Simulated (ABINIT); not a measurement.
Related calculations, starting from SnO2 (Cassiterite).

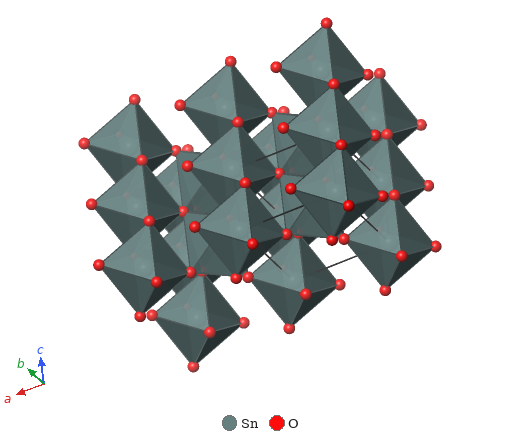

The structure (tin teal, oxygen red). 2×1×2 cells are drawn. Some periodic images of atoms are drawn too.

```xyz
6
Lattice="4.7380 0.0000 0.0000 0.0000 4.7380 0.0000 0.0000 0.0000 3.1865" Properties=species:S:1:pos:R:3 pbc="T T T"
Sn    0.0000    0.0000    0.0000
Sn    2.3690    2.3690    1.5933
O     1.4550    1.4550    0.0000
O     0.9140    3.8240    1.5933
O     3.2830    3.2830    0.0000
O     3.8240    0.9140    1.5933
```

The cell and positions come from the Crystallography Open Database and are kept as given unless a step says otherwise.

One G0W0 run on LDA (2×2×4 mesh, 145 bands, screening to 106.1 eV, Godby-Needs plasmon pole) corrected all points of the mesh. The rows give the highest filled level at some of them and its correction, each set counted from its own valence top. Program: ABINIT 10.8.3.

```
              k point  LDA level (eV)  correction (eV)
(0.000, 0.000, 0.500)          -1.276           -0.156
(0.500, 0.500, 0.250)         -0.8748           -0.117
(0.500, 0.500, 0.500)         -0.8376           -0.106
(0.500, 0.000, 0.500)         -0.7407            0.161
(0.500, 0.000, 0.000)         -0.6493            0.000
                    Γ               0            0.000
```

**Question.** Fit the values against the LDA level by a straight line and predict the withheld point, (0.000, 0.000, 0.250) (LDA level = -0.5097). How good is the prediction?

Least squares: the means are x = -0.7297 and y = -0.036 eV; Σ(x − x̄)(y − ȳ) = 0.1121 and Σ(x − x̄)² = 0.8699, so the slope is 0.1289.

correction: 0.058 +0.1289 x eV, with an r.m.s. residual of 0.094 eV. It predicts -0.008 eV; the run gave -0.081 eV, a miss of −0.073 eV, 23 % of the range of the series. The form is too simple for this series.

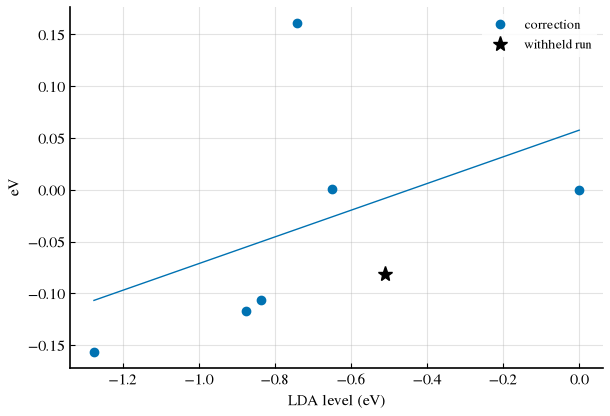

The fit and the withheld run.

A rigid shift has slope zero. Here the highest filled band is stretched by 12.9 %, and over these points the correction spans 0.32 eV. The scatter about the line shows that the correction follows the character of each state, not its energy alone.

Limits: not at the basis limit; no spin-orbit coupling; coarse k mesh.

Measured cost of this study's runs, whether or not they are used above (ABINIT, LDA, SnO2, 6 atoms, cutoff 42 Ha), all on 4 MPI ranks of Arm Neoverse V1, shared host:

| run | k-mesh | bands | screening cutoff | frequencies | wall time |
| --- | --- | --- | --- | --- | --- |
| SCF | 4×4×6 | – | – | – | 72 s |
| states at fixed density | 2×2×4 | 159 | – | – | 1.7 min |
| screening | 2×2×4 | 145 | 3.9 Ha | plasmon pole | 87 s |
| G0W0 self-energy | 2×2×4 | 145 | 3.9 Ha | plasmon pole | 2.1 min |

Each time is that of one step. Some steps read the files of earlier runs, which need not all be listed here.

[Paths, hosts, dates, memory and timing lines, banners, echoed tables and standing remarks are left out of the program output.]

[Logs are printed without paths, hosts, clocks, repeated set-up lines and the standing remarks that a program may print on its own settings, such as how far it seeks lower states.]

[Runs of the session that timed out or met a known fault of the program may be left out.]

[Hosts, paths, dates, database ids (printed as entryN), source tags and the programs' standing remarks are cut or masked in the printed files.]

[G0W0 gaps are taken among the corrected bands and points alone; a level outside them can change the order at an edge.]

[Where the unnamed code stands beside ABINIT at settings called matched, ABINIT's density can come from a denser mesh and the files from another edition; pairs whose starting gaps differed by over 0.03 eV were left out, so agreement reads better than it is.]
